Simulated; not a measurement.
# K₂Se: n-type power factor against doping

K₂Se, cubic, space group Fm3̄m (No. 225), with a = 7.407 Å, at 300 K. The bands were computed in Quantum ESPRESSO with LDA on 14 × 14 × 14 k-points. The curves assume rigid bands and one relaxation time τ for all carriers. The cell was relaxed with the same functional.

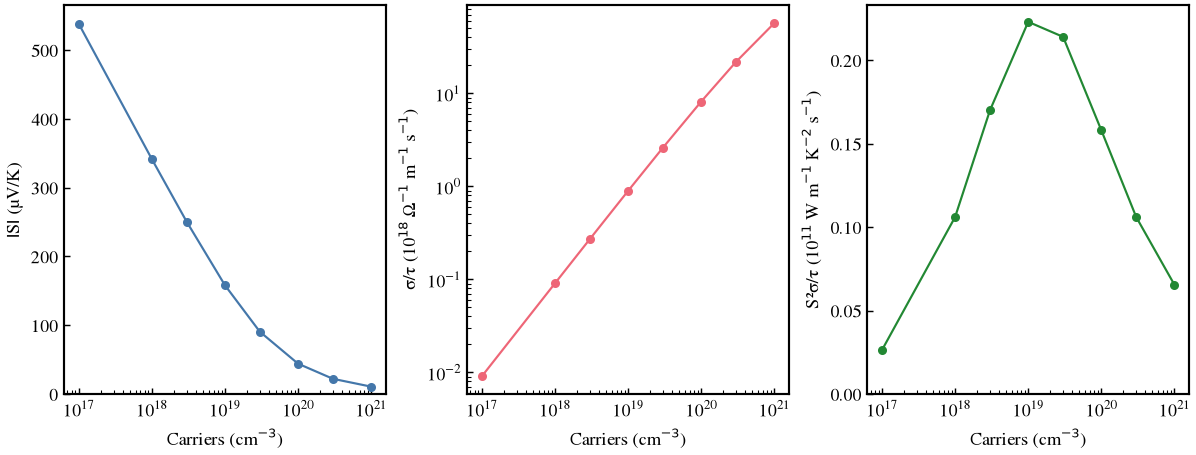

|S| falls with doping while the conductivity rises, so their combination S²σ has a best doping. Of the dopings shown, 10¹⁹ cm⁻³ gives the largest S²σ/τ, 2.23 × 10¹⁰ W m⁻¹ K⁻² s⁻¹, with |S| = 158 µV/K. To turn this into a power factor one needs τ, which these bands don't give: with τ = 10 fs it would be 2.2 µW cm⁻¹ K⁻². Whether the crystal can be doped that far is another question. Spin–orbit coupling is left out.

Measured cost of this study's runs, whether or not they are used above (Quantum ESPRESSO's pw.x, LDA, K2Se, 3 atoms, cutoff 40 Ry), all on 4 MPI ranks of Arm Neoverse V2, shared host:

| run | k-mesh | dense mesh | runs | wall time |
| --- | --- | --- | --- | --- |
| SCF | 4×4×4 | – | 1 | 4.8 s |
| cell relaxation | 6×6×6 | – | 1 | 82 s |
| SCF | 6×6×6 | – | 1 | 13 s |
| states at fixed density | 14×14×14 | 14×14×14 | 1 | 59 s |
| bands at fixed density | – | – | 2 | 29 to 55 s each |

Each time is that of one step. Some steps read the files of earlier runs, which need not all be listed here.

[This study's Quantum ESPRESSO runs used version 7.5.]
